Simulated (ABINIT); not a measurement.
## Run report: Sn$_{2}$Pt, phonon calculation (part 1 of 2)

Sn$_{2}$Pt (Fm-3m, 3 atoms in the cell), computed with Kohn-Sham DFT of a periodic cell, LDA, PseudoDojo NC SR LDA v0.4.1 standard, no spin polarisation (ABINIT 10.8.3).

The structure derives from an entry of the Crystallography Open Database.

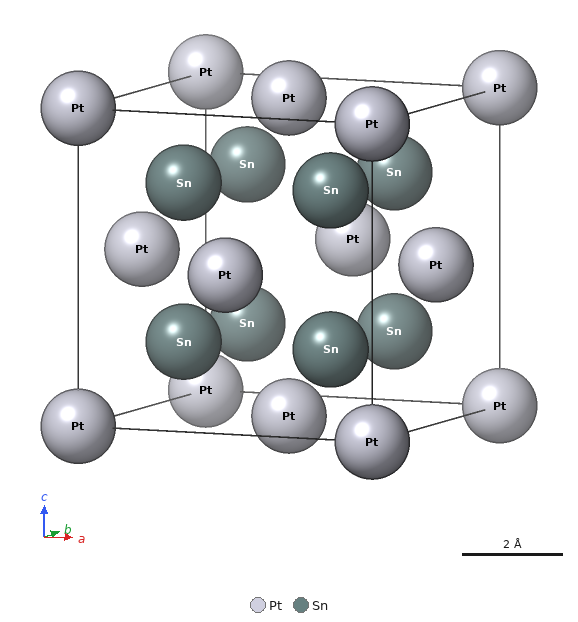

The structure (spheres-only view of the cell 4 times as large as that of the calculation, set on its symmetry axes, seen slightly off an axis). An atom can appear more than once, as a periodic image.

## Input file
```
# Datasets
ndtset 2

# Pseudopotentials
pp_dirpath "./"
pseudos "Pt.upf, Sn.upf"

# Structure
acell 8.5853301607 8.5853301607 8.5853301607
rprim
     0.0000000000     0.7071067812     0.7071067812
     0.7071067812     0.0000000000     0.7071067812
     0.7071067812     0.7071067812     0.0000000000
ntypat 2
znucl 78 50
natom 3
typat 1 2 2
xred
            0.0            0.0            0.0
            3/4            3/4            3/4
            1/4            1/4            1/4

# Plane-wave basis
ecut 35.0

# k points
ngkpt 8 8 8
nshiftk 1
shiftk 0.0 0.0 0.0

# Exchange and correlation
ixc 7

# Bands and occupations
nband 32
occopt 6
tsmear 0.00367493

# SCF cycle
nstep 80

# Output
prteig 0
prtebands 0
prtwf 0
prtden 0
prtpot 0

# Dataset 1: ground state
kptopt1 1
tolvrs1 1.0e-15
prtwf1 1
tolwfr1 1.0e-14
nbdbuf1 4
nline1 6

# Dataset 2: response at q = 0 to atomic displacements
rfphon2 1
rfatpol2 1 3
rfdir2 1 1 1
getwfk2 1
kptopt2 2
nqpt2 1
qpt2 0.0 0.0 0.0
tolvrs2 1.0e-9
```

## File mrgddb.in
```
merged_DDB
Sn2Pt
2
runo_DS1_DDB
runo_DS2_DDB
```

## File anaddb.abi
```
ddb_filepath "merged_DDB"
output_file "anaddb.abo"
outdata_prefix "ana"
asr 1
chneut 0
dipdip 0
dieflag 0
enunit 0
eivec 1
nph1l 1
qph1l 0.0 0.0 0.0 1.0
```

Command:
```bash
mpirun --bind-to none -np 4 abinit run.abi > log 2>&1
mrgddb < mrgddb.in > mrgddb.log 2>&1
anaddb anaddb.abi > anaddb.log 2>&1
```

## Log
```
.Version 10.8.3 of ABINIT
 DATASET    1 : space group Fm -3 m (#225); Bravais cF (face-center cubic)
================================================================================
 Values of the parameters that define the memory need for DATASET  1.
     intxc =       0    ionmov =       0      iscf =       7    lmnmax =       8
     lnmax =       8     mgfft =      48  mpssoang =       4    mqgrid =    3001
     natom =       3  nloc_mem =       1    nspden =       1   nspinor =       1
    nsppol =       1      nsym =      48    n1xccc =    2501    ntypat =       2
    occopt =       6   xclevel =       1
       mpw =        4451          nfft =      110592          nkpt =          29
================================================================================
================================================================================

 DATASET    2 : space group Fm -3 m (#225); Bravais cF (face-center cubic)
================================================================================
 Values of the parameters that define the memory need for DATASET  2 (RF).
     intxc =       0      iscf =       7    lmnmax =       8     lnmax =       8
     mgfft =      48  mpssoang =       4    mqgrid =    3001     natom =       3
  nloc_mem =       1    nspden =       1   nspinor =       1    nsppol =       1
      nsym =      48    n1xccc =    2501    ntypat =       2    occopt =       6
   xclevel =       1
      nfft =      110592          nkpt =         260
================================================================================
================================================================================

--------------------------------------------------------------------------------
------------- Echo of variables that govern the present computation ------------
--------------------------------------------------------------------------------
 -outvars: echo values of preprocessed input variables --------
            acell      8.5853301607E+00  8.5853301607E+00  8.5853301607E+00 Bohr
              amu      1.95080000E+02  1.18710000E+02
             ecut      3.50000000E+01 Hartree
           getwfk1          0
           getwfk2          1
                       outvar_i_n : Printing only first  50 k-points.
              ixc           7
           jdtset        1    2
                       outvar_i_n : Printing only first  50 k-points.
           kptopt1          1
           kptopt2          2
         kptrlatt        8    0    0      0    8    0      0    0    8
          kptrlen      6.86826413E+01
            natom           3
            nband1         32
            nband2         32
           nbdbuf1          4
           nbdbuf2          2
           ndtset           2
            ngfft          48      48      48
             nkpt1         29
             nkpt2        260
            nline1          6
            nline2          4
             nqpt1          0
             nqpt2          1
            nstep          80
             nsym          48
           ntypat           2
                       prtocc : prtvol=0, do not print more k-points.
           occopt           6
        optdriver1          0
        optdriver2          1
           prtden           0
        prtebands           0
           prteig           0
            prtwf1          1
            prtwf2          0
           rfphon1          0
           rfphon2          1
            rprim      0.0000000000E+00  7.0710678120E-01  7.0710678120E-01
                       7.0710678120E-01  0.0000000000E+00  7.0710678120E-01
                       7.0710678120E-01  7.0710678120E-01  0.0000000000E+00
          spgroup         225
           tolvrs1     1.00000000E-15
           tolvrs2     1.00000000E-09
           tolwfr1     1.00000000E-14
           tolwfr2     0.00000000E+00
           tsmear      3.67493000E-03 Hartree
            typat      1  2  2
                       outvars : Printing only first  50 k-points.
           xangst      0.0000000000E+00  0.0000000000E+00  0.0000000000E+00
                       4.8187499968E+00  4.8187499968E+00  4.8187499968E+00
                       1.6062499989E+00  1.6062499989E+00  1.6062499989E+00
            xcart      0.0000000000E+00  0.0000000000E+00  0.0000000000E+00
                       9.1061177632E+00  9.1061177632E+00  9.1061177632E+00
                       3.0353725877E+00  3.0353725877E+00  3.0353725877E+00
             xred      0.0000000000E+00  0.0000000000E+00  0.0000000000E+00
                       7.5000000000E-01  7.5000000000E-01  7.5000000000E-01
                       2.5000000000E-01  2.5000000000E-01  2.5000000000E-01
            znucl       78.00000   50.00000

================================================================================

 chkinp: Checking input parameters for consistency, jdtset=   1.

 chkinp: Checking input parameters for consistency, jdtset=   2.

================================================================================
== DATASET  1 ==================================================================

--- !DatasetInfo
iteration_state: {dtset: 1, }
dimensions: {natom: 3, nkpt: 29, mband: 32, nsppol: 1, nspinor: 1, nspden: 1, mpw: 4451, }
cutoff_energies: {ecut:  35.0, pawecutdg:  -1.0, }
electrons: {nelect:   4.60000000E+01, charge:   0.00000000E+00, occopt:   6.00000000E+00, tsmear:   3.67493000E-03, }
meta: {optdriver: 0, ionmov: 0, optcell: 0, iscf: 7, paral_kgb: 0, }
...

 Exchange-correlation functional for the present dataset will be:
  LDA: Perdew-Wang 92 LSD fit to Ceperley-Alder data - ixc=7
  J.P.Perdew and Y.Wang, PRB 45, 13244 (1992)

 Real(R)+Recip(G) space primitive vectors, cartesian coordinates (Bohr,Bohr^-1):
 R(1)=  0.0000000  6.0707452  6.0707452  G(1)= -0.0823622  0.0823622  0.0823622
 R(2)=  6.0707452  0.0000000  6.0707452  G(2)=  0.0823622 -0.0823622  0.0823622
 R(3)=  6.0707452  6.0707452  0.0000000  G(3)=  0.0823622  0.0823622 -0.0823622
 Unit cell volume ucvol=  4.4746184E+02 bohr^3
 Angles (23,13,12)=  6.00000000E+01  6.00000000E+01  6.00000000E+01 degrees

 getcut: wavevector=  0.0000  0.0000  0.0000  ngfft=  48  48  48
         ecut(hartree)=     35.000   => boxcut(ratio)=   2.09935

--- Pseudopotential description ------------------------------------------------
- pspini: atom type   1  psp file is ./Pt.upf
  78.00000  18.00000  180309                  znucl, zion, pspdat
12 -1012 3 -1 1340                            pspcod,pspxc,lmax,lloc,mmax
     nproj     2     2     2     2

- pspini: atom type   2  psp file is ./Sn.upf
  50.00000  14.00000  180309                  znucl, zion, pspdat
12 -1012 2 -1 1608                            pspcod,pspxc,lmax,lloc,mmax
     nproj     2     2     2     0

   4.20873480E+03                                ecore*ucvol(ha*bohr**3)
--------------------------------------------------------------------------------

================================================================================

--- !BeginCycle
iteration_state: {dtset: 1, }
solver: {iscf: 7, nstep: 80, nline: 6, wfoptalg: 0, }
tolerances: {tolwfr: 1.00E-14, tolvrs: 1.00E-15, }
...

     iter   Etot(hartree)      deltaE(h)  residm     vres2
 ETOT  1  -287.81764027454    -2.878E+02 4.615E-02 1.173E+02
 ETOT  2  -287.82582703696    -8.187E-03 1.564E-06 4.548E+02
 ETOT  3  -287.89505401509    -6.923E-02 5.453E-04 4.243E+00
 ETOT  4  -287.89567289062    -6.189E-04 4.615E-06 1.132E-01
 ETOT  5  -287.89568357409    -1.068E-05 2.887E-07 8.629E-03
 ETOT  6  -287.89568446400    -8.899E-07 1.942E-08 1.112E-03
 ETOT  7  -287.89568459629    -1.323E-07 2.955E-09 5.719E-05
 ETOT  8  -287.89568460412    -7.834E-09 8.511E-11 2.453E-07
 ETOT  9  -287.89568460416    -3.268E-11 2.802E-13 6.938E-09
 ETOT 10  -287.89568460417    -1.830E-11 1.018E-14 1.098E-10
 ETOT 11  -287.89568460416     1.290E-11 9.720E-15 9.220E-13
 ETOT 12  -287.89568460416     5.627E-12 9.807E-15 1.306E-14
 ETOT 13  -287.89568460415     4.547E-12 9.889E-15 6.658E-17

 At SCF step   13  max residual=  9.89E-15 < tolwfr=  1.00E-14 AND vres2   =  6.66E-17 < tolvrs=  1.00E-15 =>converged.

 Cartesian components of stress tensor (hartree/bohr^3)
  sigma(1 1)=  6.09603955E-05  sigma(3 2)=  0.00000000E+00
  sigma(2 2)=  6.09603955E-05  sigma(3 1)=  0.00000000E+00
  sigma(3 3)=  6.09603955E-05  sigma(2 1)=  0.00000000E+00

--- !ResultsGS
iteration_state: {dtset: 1, }
comment   : Summary of ground state results
lattice_vectors:
- [  0.0000000,   6.0707452,   6.0707452, ]
- [  6.0707452,   0.0000000,   6.0707452, ]
- [  6.0707452,   6.0707452,   0.0000000, ]
lattice_lengths: [   8.58533,    8.58533,    8.58533, ]
lattice_angles: [ 60.000,  60.000,  60.000, ] # degrees, (23, 13, 12)
lattice_volume:   4.4746184E+02
convergence: {deltae:  4.547E-12, res2:  6.658E-17, residm:  9.889E-15, diffor: null, }
etotal    :  -2.87895685E+02
entropy   :   0.00000000E+00
fermie    :   3.35487129E-01
cartesian_stress_tensor: # hartree/bohr^3
- [  6.09603955E-05,   0.00000000E+00,   0.00000000E+00, ]
- [  0.00000000E+00,   6.09603955E-05,   0.00000000E+00, ]
- [  0.00000000E+00,   0.00000000E+00,   6.09603955E-05, ]
pressure_GPa:  -1.7935E+00
xred      :
- [  0.0000E+00,   0.0000E+00,   0.0000E+00, Pt]
- [  7.5000E-01,   7.5000E-01,   7.5000E-01, Sn]
- [  2.5000E-01,   2.5000E-01,   2.5000E-01, Sn]
cartesian_forces: # hartree/bohr
- [ -7.21914766E-31,   3.17642497E-31,   4.33148860E-31, ]
- [  6.64161585E-31,  -1.06843385E-30,   1.81922521E-30, ]
- [  5.77531813E-32,   7.50791357E-31,  -2.25237407E-30, ]
force_length_stats: {min:   8.99819771E-31, max:   2.37491306E-30, mean:   1.82885804E-30, }
...

 Integrated electronic density in atomic spheres:
 ------------------------------------------------
 Atom  Sphere_radius  Integrated_density
    1        2.00000         14.57941475
    2        2.00000         10.58029259
    3        2.00000         10.58029259
================================================================================

 ----iterations are completed or convergence reached----

 Mean square residual over all n,k,spin=   35.035E-16; max=  98.894E-16
 reduced coordinates (array xred) for    3 atoms
       0.000000000000      0.000000000000      0.000000000000
       0.750000000000      0.750000000000      0.750000000000
       0.250000000000      0.250000000000      0.250000000000
 rms dE/dt=  8.5522E-30; max dE/dt=  1.3674E-29; dE/dt below (all hartree)
    1       0.000000000000      0.000000000000      0.000000000000
    2       0.000000000000     -0.000000000000      0.000000000000
    3       0.000000000000      0.000000000000     -0.000000000000

 cartesian coordinates (angstrom) at end:
    1      0.00000000000000     0.00000000000000     0.00000000000000
    2      4.81874999681947     4.81874999681947     4.81874999681947
    3      1.60624999893982     1.60624999893982     1.60624999893982
```
